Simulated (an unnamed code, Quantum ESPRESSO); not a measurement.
# NaI (Fm-3m): third-order response, part 3 of 3

Which lines does NaI (Fm-3m) show in Raman and infrared spectra?

Quantum ESPRESSO 8.0 development, patched; DFT LDA, scalar-relativistic, plane waves, PseudoDojo norm-conserving pseudopotentials.

So far, mean static dielectric tensor (ions relaxed, fixed cell): step 6 (modes with the sum rule) 6.99. The relaxed cell has a = 6.263 Å (conventional setting).

## 8. Sum rules set otherwise (asr crystal)

The rule can be imposed in more than one way; the choices should agree where the raw error is small.

Contents of dynmat.in:

```
&INPUT
  fildyn = 'g.dyn'
  asr    = 'crystal'
  fileig = 'dynmat.eig'
  lperm  = .true.
/
```

The run is started by

```sh
> dynmat.x -in dynmat.in > dynmat.out
```

The log of the run:

```text
[banner, memory and clock lines left out]
Program DYNMAT v.8.0dev

     Reading Dynamical Matrix from file g.dyn
     ...Force constants read
     ...epsilon and Z* read
     ...Raman cross sections read
     Acoustic Sum Rule: || Z*(ASR) - Z*(orig)|| =    1.083005E-02
     Acoustic Sum Rule: ||dyn(ASR) - dyn(orig)||=    2.318111E-04
     A direction for q was not specified:TO-LO splitting will be absent

     Polarizability (A^3 units)
     multiply by 0.530278 for Clausius-Mossotti correction (not under assume_isolated = 'mt')
        12.988331    0.000000    0.000000
         0.000000   12.988331   -0.000000
         0.000000   -0.000000   12.988331

     IR activities are in (D/A)^2/amu units

# mode   [cm-1]    [THz]      IR
    1     -0.00   -0.0000    0.0000
    2     -0.00   -0.0000    0.0000
    3     -0.00   -0.0000    0.0000
    4    130.29    3.9060    1.6276
    5    130.29    3.9060    1.6276
    6    130.29    3.9060    1.6276

Electronic dielectric permittivity tensor (relative, adimensional)
         3.657405    0.000000    0.000000
         0.000000    3.657405   -0.000000
         0.000000   -0.000000    3.657405

 ... with zone-center polar mode contributions
         6.986863    0.000000    0.000000
         0.000000    6.986863    0.000000
         0.000000    0.000000    6.986863
```

Numbers from this step:

- highest optical zone-centre mode (no LO-TO term): 130.3 cm⁻¹
- lowest optical zone-centre mode: 130.3 cm⁻¹
- mean static dielectric constant: 6.987

Zone-centre frequencies as printed; negative means imaginary. Modes:

```tsv
mode	frequency (cm⁻¹)
1	0
2	0
3	0
4	130.3
5	130.3
6	130.3
```

Against the first rule no mode moves by more than 0.2 cm⁻¹.

## 9. Modes along a direction of q (1 0 0)

A longitudinal polar mode sets up a macroscopic field that stiffens it; the term hangs on the direction from which q goes to zero.

Contents of dynmat.in:

```
&INPUT
  fildyn = 'g.dyn'
  asr    = 'simple'
  fileig = 'dynmat.eig'
  q(1)   = 1.0
  q(2)   = 0.0
  q(3)   = 0.0
/
```

The run is started by

```sh
> dynmat.x -in dynmat.in > dynmat.out
```

The log of the run:

```text
[banner, memory and clock lines left out]
Program DYNMAT v.8.0dev

     Reading Dynamical Matrix from file g.dyn
     ...Force constants read
     ...epsilon and Z* read
     ...Raman cross sections read

     Polarizability (A^3 units)
     multiply by 0.530278 for Clausius-Mossotti correction (not under assume_isolated = 'mt')
        12.988331    0.000000    0.000000
         0.000000   12.988331   -0.000000
         0.000000   -0.000000   12.988331

     IR activities are in (D/A)^2/amu units

# mode   [cm-1]    [THz]      IR
    1     -0.00   -0.0000    0.0000
    2     -0.00   -0.0000    0.0000
    3      0.00    0.0000    0.0000
    4    130.19    3.9030    1.6276
    5    130.19    3.9030    1.6276
    6    180.01    5.3965    1.6276
```

This step gave:

| Item | Value |
| --- | --- |
| highest mode moved by the LO-TO term | 180.0 cm⁻¹ |

Zone-centre frequencies as printed; negative means imaginary. Modes:

```tsv
mode	frequency (cm⁻¹)
1	0
2	0
3	0
4	130.2
5	130.2
6	180
```

The field moves one mode, from 130 to 180 cm⁻¹; the others stay.

## 10. A second program

The same cell goes through another code at the same cutoff. The files are of one family, but the unnamed code's library holds files of its own making for some heavy elements, so those for I may differ. Its k mesh is centred on Γ.

This step: DFT LDA, scalar-relativistic, plane waves, norm-conserving pseudopotentials of its library (PseudoDojo's, some remade) (unnamed code).

Contents of input.yaml:

```yaml
crystal:
  lattice:
    - [-3.131543896, 0.0, 3.131543896]
    - [0.0, 3.131543896, 3.131543896]
    - [-3.131543896, 3.131543896, 0.0]
  atoms:
    - { symbol: Na, position: [0.0, 0.0, 0.0] }
    - { symbol: I, position: [0.5, 0.5, 0.5] }
kpoints:
  mp_grid: { grid: [6, 6, 6] }
hamiltonian:
  xc: lda
  pseudopotentials: { kind: nc, accuracy: standard }
scf:
  occupations: { method: fixed }
output:
  eigenvalues: true
basis:
  ecutwfc: 1197.301
phonons:
  method: dfpt
  dielectric: true
  rigid_motions: translations
  raman: true
```

The run is started by

```sh
> dft run input.yaml --threads 2 --pin off --max-ram 4096MiB --backend cpu --events-out ev --progress --plain --runs-dir out
```

The log of the run:

```text
Engine: dft, x86_64-unknown-linux-gnu
Pseudopotentials: kind: nc
Pseudopotential: Na, nc, valence charge 9, recommended cutoff 1197.300995 eV (normal), Na.nc.paw (PseudoDojo's, or run here from an input of PseudoDojo's; its table is named by hamiltonian.pseudopotentials.accuracy)
Pseudopotential: I, nc, valence charge 7, recommended cutoff 952.398519 eV (normal), I.nc.paw (PseudoDojo's, or run here from an input of PseudoDojo's; its table is named by hamiltonian.pseudopotentials.accuracy)
Functional definition: SPW92
  exchange = slater_x
  correlation = pw_c
Crystal: 2 atoms, lattice volume = 61.419 Å³
Basis set: ecut = 1197.301 eV, 5817 PW (Γ), exchange–correlation on 100×100×100 points (8 copies of the dense FFT grid, shifted against one another)
Bands: 12, of which v1, the nominal top of the filled ones, is band 8 counted from 1 (7 counted from 0)
Symmetry: 48 space group operations
k-points: 30 of 216 (irreducible under 8 space group operations, time reversal used)
Non-local potential: Na, projectors of the file, l = 0: 2, l = 1: 2
Non-local potential: I, projectors of the file, l = 0: 2, l = 1: 2, l = 2: 2, l = 3: 2
Initial density: superposition of atomic densities (chi_scale 0.1, normalization cell, long waves kept (reshape's long-wave potential 0.00 eV rms))
Initial wavefunctions: pseudopotential atomic-orbital guess
Functional: x = slater, c = lda
SCF iter   1: F=—  HF=-1598.624853 eV  |F-HF|=—  |Δ(HF+E_count)|=         —  Δρ=5.52e-2  dr2=1.26e0  ethr=3.10e-3  ⟨swp⟩=5.0  Hψ=1861  notcnv=0  defer=49
preconditioner: auto → none  [insulator: Δε(μ)=3.043 eV  Ē_g=10.394 eV  n_scr=14 (ndim 8)  ℏωp=13.4 eV  f_vac=0.000  ε∞_Penn≈2.7]
SCF iter   2: F=—  HF=-1597.973555 eV  |F-HF|=—  |Δ(HF+E_count)|=   6.51e-1  Δρ=1.02e-2  dr2=5.35e-2  ethr=3.10e-3  ⟨swp⟩=2.8  Hψ=955  notcnv=0  defer=56
SCF iter   3: F=—  HF=-1597.948443 eV  |F-HF|=—  |Δ(HF+E_count)|=   2.51e-2  Δρ=4.94e-3  dr2=5.45e-3  ethr=3.34e-4  ⟨swp⟩=2.2  Hψ=632  notcnv=0  defer=56
SCF iter   4: F=—  HF=-1597.946625 eV  |F-HF|=—  |Δ(HF+E_count)|=   1.82e-3  Δρ=3.93e-4  dr2=1.22e-4  ethr=3.40e-5  ⟨swp⟩=3.0  Hψ=644  notcnv=0  defer=56
SCF iter   5: F=—  HF=-1597.946611 eV  |F-HF|=—  |Δ(HF+E_count)|=   1.39e-5  Δρ=9.47e-5  dr2=2.87e-6  ethr=7.62e-7  ⟨swp⟩=2.0  Hψ=468  notcnv=0  defer=56
SCF iter   6: F=—  HF=-1597.946615 eV  |F-HF|=—  |Δ(HF+E_count)|=   4.12e-6  Δρ=1.60e-5  dr2=7.14e-8  ethr=1.79e-8  ⟨swp⟩=2.3  Hψ=580  notcnv=0  defer=41
SCF iter   7: F=—  HF=-1597.946584 eV  |F-HF|=—  |Δ(HF+E_count)|=   3.08e-5  Δρ=2.06e-6  dr2=7.61e-10  ethr=4.46e-10  ⟨swp⟩=2.0  Hψ=463  notcnv=0  defer=2
SCF iter   8: F=-1597.946584 eV  HF=-1597.946584 eV  |F-HF|=1.39e-11  |Δ(HF+E_count)|=  1.93e-10  Δρ=1.84e-7  dr2=2.05e-11  ethr=1.00e-12  ⟨swp⟩=9.1  Hψ=2426  notcnv=0
SCF 1 converged in 8 iterations: F = -1597.946584 eV  dr2 = 2.05e-11
NSCF: frozen V_eff on 3 k-points
DFPT response loops at Γ: preconditioner auto → none (the input reference at scf.mixing.eps_inf says where Resta's filter doesn't serve); β = 0.50; Broyden in place of MSR1
── the response to a field inside a basis, on 8×8×8 k-points: an SCF that follows is theirs, and a resumed run solves both again ──
Bands: 9, of which v1, the nominal top of the filled ones, is band 8 counted from 1 (7 counted from 0)
k-points: 60
Initial density: handed on by an earlier stage of this run
Initial wavefunctions: pseudopotential atomic-orbital guess (no wavefunctions were taken with the density)
Eigensolver: Dense (60 Hₖ)
SCF iter   1: F=—  HF=-1597.944736 eV  |F-HF|=—  |Δ(HF+E_count)|=         —  Δρ=7.55e-5  dr2=6.26e-7  ethr=1.00e-1
preconditioner: auto → none  [insulator: Δε(μ)=3.722 eV  Ē_g=9.045 eV  n_scr=14 (ndim 8)  ℏωp=13.4 eV  f_vac=0.000  ε∞_Penn≈3.2]
SCF iter   2: F=—  HF=-1597.944737 eV  |F-HF|=—  |Δ(HF+E_count)|=   4.86e-7  Δρ=3.66e-5  dr2=9.32e-8  ethr=3.91e-9
SCF iter   3: F=—  HF=-1597.944737 eV  |F-HF|=—  |Δ(HF+E_count)|=   1.94e-7  Δρ=8.35e-6  dr2=5.57e-9  ethr=5.83e-10
SCF iter   4: F=-1597.944737 eV  HF=-1597.944737 eV  |F-HF|=4.32e-12  |Δ(HF+E_count)|=   1.12e-8  Δρ=3.00e-7  dr2=1.17e-11  ethr=3.48e-11
SCF 1 converged in 4 iterations: F = -1597.944737 eV  dr2 = 1.17e-11
DFPT response loops at Γ: mixed as the last ones told, above
DFPT response loops at Γ: mixed as the last ones told, above
SCF converged after 8 iterations
Free energy (F): -1597.946584 eV
Harris-Foulkes:  -1597.946584 eV  (|F-HF|=1.39e-11)
Internal energy: -1597.946584 eV  (E = F + TS)
E sigma→0 (E₀):  -1597.946584 eV
Fermi energy:    2.373175 eV
--- Per-component energies (eV) ---
  E_band       = -224.707704
  E_kinetic    = 842.148741
  E_local      = -1523.991034  (includes V_loc(G=0)·N_el)
  E_nonlocal   = -348.865018
  E_hartree    = 566.497561
  E_xc         = -290.717104
  E_vxc        = -326.995548  (∫ρ·V_xc dr)
  E_ewald      = -843.019730
  E_smearing   = -0.000000  (= −TS)
  E_closure    = -0.000000  (closes the sum)
  Σ components = -1597.946584   (vs F -1597.946584, Δ=0.00e0)
--- Band table (eV; the first three rows and the last of 30) ---
  k-point 0: bands = [... 4 lower, -9.0334, 2.3732, 2.3732, 2.3732, 5.9840, 10.2175, 10.2175, 10.2175]
  k-point 1: bands = [... 4 lower, -8.9364, 1.4764, 2.2781, 2.2781, 6.8754, 9.7319, 10.4475, 10.4475]
  k-point 2: bands = [... 4 lower, -8.7278, 0.2536, 2.1028, 2.1028, 7.3496, 10.0372, 10.0372, 10.6690]
  k-point 29: bands = [... 4 lower, -8.5165, 0.0787, 1.4678, 1.4678, 6.7101, 7.5854, 12.6369, 13.9887]
--- Phonons (Γ-DFPT): 2 representative perturbations + reference, on 30 of 216 k-points (Σ response iterations 6) ---
  k mesh reduced under 8 symmetry operations, with k and −k counted as one. Each operation leaves every solved perturbation unchanged. A smaller set is not considered because the run solves the response to a homogeneous field
  ASR residual: 1.435e-4 → 0.000e0 eV/Å²; symmetrization residual: 7.328e-7 eV/Å²
  ASR residual per site (eV/Å²): 1.28e-4 1.44e-4
  Γ frequencies (cm⁻¹): 0.00 0.00 0.00 130.20 130.20 130.20
  ε∞ (high-frequency dielectric tensor):
        3.635394     0.000000     0.000000
        0.000000     3.635394     0.000000
        0.000000     0.000000     3.635394
  ε⁰ (static dielectric tensor: ions relaxed, cell fixed):
        6.942706    -0.000000    -0.000000
       -0.000000     6.942706     0.000000
       -0.000000     0.000000     6.942706
  ε⁰ − ε∞ (ionic part):
        3.307313    -0.000000    -0.000000
       -0.000000     3.307313     0.000000
       -0.000000     0.000000     3.307313
  softest optical mode at Γ: 130.20 cm⁻¹; the repairs (sum rule, projections) moved no ω² at Γ by more than (1.25 cm⁻¹)²
  Born effective charges Z* (e; rows j = field, columns β = displacement):
    site 0:
         1.16711   -0.00000   -0.00000
        -0.00000    1.16711    0.00000
        -0.00000    0.00000    1.16711
    site 1:
        -1.16711    0.00000    0.00000
         0.00000   -1.16711   -0.00000
         0.00000   -0.00000   -1.16711
  Z* charge neutrality: 1.234e-4 e pre-enforcement
  solved inside a basis spanned on kpoints, on 8×8×8 k-points transformed towards the longest dipole: ε∞ is read to err by 8.1e-3, Z* by 9.7e-3 e (field_mesh: kpoints solves on kpoints); Z* is corrected for what the basis lacks
  Raman tensors (in the event stream and the table raman_tensors.tsv): an entry may err by 8.3e-4 Å², one of the second-order susceptibility by 8.2e-20 pm/V (basis, points and sum rule); their sum over the sites missed zero by 1.052e-20 Å² ahead of its enforcement
  optical modes at Γ without the LO–TO term, one row a degenerate level:
      ω (cm⁻¹)  modes    IR ((D/Å)²/amu)  static Raman (Å⁴/amu)  depolarisation
        130.20      3             4.8438                 0.0000               —
  optical modes at Γ + LO–TO along q̂ = [1.0000, 0.0000, 0.0000]:
      ω (cm⁻¹)  modes    IR ((D/Å)²/amu)  static Raman (Å⁴/amu)  depolarisation
        130.20      2             3.2292                 0.0000               —
        179.93      1             1.6146                 0.0000               —
  optical modes at Γ + LO–TO along q̂ = [0.0000, 1.0000, 0.0000]:
      ω (cm⁻¹)  modes    IR ((D/Å)²/amu)  static Raman (Å⁴/amu)  depolarisation
        130.20      2             3.2292                 0.0000               —
        179.93      1             1.6146                 0.0000               —
  optical modes at Γ + LO–TO along q̂ = [0.0000, 0.0000, 1.0000]:
      ω (cm⁻¹)  modes    IR ((D/Å)²/amu)  static Raman (Å⁴/amu)  depolarisation
        130.20      2             3.2292                 0.0000               —
        179.93      1             1.6146                 0.0000               —
```

Wall time 61 s (2 threads); peak memory 1.1 GiB.

Numbers from this step:

```
sum-rule residual before enforcement             : 1.44e-4 eV/Å²
miss of the charge sum rule                      : 1.23e-4 e
estimated error of the dielectric tensor         : 0.008084
estimated error of the Born charges              : 0.009714 e
highest optical zone-centre mode (no LO-TO term) : 130.2 cm⁻¹
lowest optical zone-centre mode                  : 130.2 cm⁻¹
mean high-frequency dielectric constant          : 3.635
largest Born charge in size (third of the trace) : 1.167 e
mean static dielectric constant                  : 6.943
highest mode moved by the LO-TO term             : 179.9 cm⁻¹
```

Transverse modes. Infrared lines, with heights relative to the strongest:

```tsv
position (cm⁻¹)	label	IR intensity ((D/Å)²/amu), degenerate modes summed, relative
130	T1u	100
```

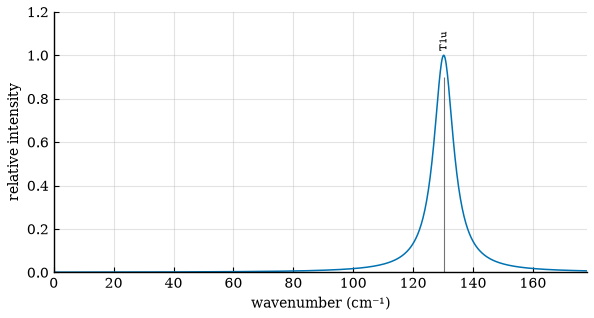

The infrared spectrum, broadened with Lorentzians of width 8 cm⁻¹; bars mark the lines.

## 11. The two compared: QE PseudoDojo and the unnamed code, library NC

Numbers from this step:

| Item | Value |
| --- | --- |
| root-mean-square difference | 0.01 cm⁻¹ |
| largest difference | 0.01 cm⁻¹ |

Frequencies side by side, by row:

```tsv
q (reciprocal lattice)	mode	QE PseudoDojo (cm⁻¹)	unnamed code, library NC (cm⁻¹)
0 0 0	1	0	0
0 0 0	2	0	0
0 0 0	3	0	0
0 0 0	4	130.2	130.2
0 0 0	5	130.2	130.2
0 0 0	6	130.2	130.2
```

The two runs side by side. Further quantities:

```tsv
quantity	QE PseudoDojo	unnamed code, library NC
mean ε∞	3.657	3.635
largest Born charge in size (e; the first before, the second after the charge sum rule)	1.176	1.167
summed IR intensity ((D/Å)²/amu)	4.883	4.844
```

At the zone centre the largest difference (acoustic modes at Γ apart) is 0.008 % of the highest mode.

## 12. Outcome

```yaml
space_group_after_relaxation: Fm-3m
volume_per_atom: 30.7 Å³
gap_on_the_k_mesh: 3.61 eV
highest_optical_zone_centre_mode_no_lo_to_term: 130.2 cm⁻¹
highest_mode_moved_by_the_lo_to_term: 180.0 cm⁻¹
mean_high_frequency_dielectric_constant: 3.66
largest_born_charge_in_size_third_of_the_trace: 1.18 e
mean_static_dielectric_constant: 6.99
imaginary_optical_modes_at_the_zone_centre_no_q_mesh_in_this_session: none
largest_difference_from_dft_library_nc: 0.01 cm⁻¹
```

No mode is Raman active in this structure; the strongest infrared line lies at 130 cm⁻¹. At the LDA level the optical modes of NaI (Fm-3m) at the zone centre (no LO-TO term) lie at 130 cm⁻¹. Along the directions run, the highest mode that the macroscopic field moves lies at 180 cm⁻¹. Lattice motion raises the mean dielectric constant from 3.657 to 6.992. The Born charge of I is -1.176 e against a formal charge of -1, somewhat above it. The Lyddane-Sachs-Teller relation holds: (ωLO/ωTO)² is 1.91 and ε₀/ε∞ is 1.91. QE PseudoDojo and the unnamed code, library NC agree to 0.01 cm⁻¹ (0.008 % of the highest mode compared) on all solved modes but the acoustic ones at Γ, without the LO-TO term. These are harmonic frequencies at zero temperature: anharmonic shifts and linewidths and thermal expansion are left out. Spin-orbit coupling is left out, which can matter for the heavy elements here. The build is a development version in which the Raman tensors of release 7.5 are mended; dynmat.x leaves out the electro-optic term of LO lines.

[Host names and launcher messages were left out of these logs when they were recorded.]

[Logs are printed without paths, hosts, clocks, repeated set-up lines and the standing remarks that a program may print on its own settings, such as how far it seeks lower states.]

[Hosts, paths, dates, database ids (printed as entryN), source tags and the programs' standing remarks are cut or masked in the printed files.]
